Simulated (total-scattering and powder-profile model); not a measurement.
# How small particles of BAs scatter

BAs in the cubic space group F4̄3m, a = 4.777 Å. The scattering of neutrons by spheres cut from this crystal, 1.2, 2 and 2.4 nm across, was summed over all pairs of atoms (Debye's formula). The particles keep the crystal's positions; real surfaces would relax.

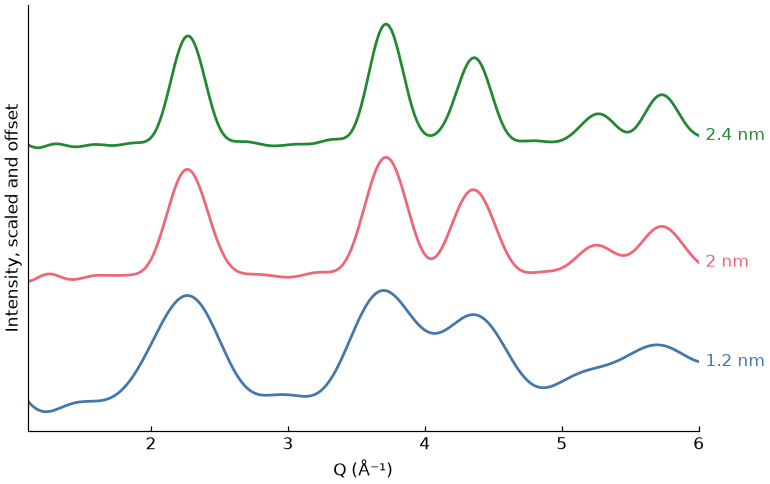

The strongest peak of the largest particle stands at 3.72 Å⁻¹. Its width at half height, counted from the valleys beside it, shrinks from 0.49 Å⁻¹ at 1.2 nm to 0.28 Å⁻¹ at 2.4 nm. A sphere of diameter D gives peaks about 7/D wide, 0.29 Å⁻¹ for 2.4 nm. The smallest particle has only 71 atoms, the largest 525. With so few, the lines of the crystal become broad humps. Cut out around one atom, the smallest sphere doesn't have the crystal's composition either: it holds 43 As and 28 B atoms.

Unless a measurement is named, the values are calculated.

Measured cost of a run of the study that this comes from (pymatgen, X-ray powder pattern, BAs): 1.1 s on 1 thread of AMD EPYC 9R45 (Zen 5), shared host.
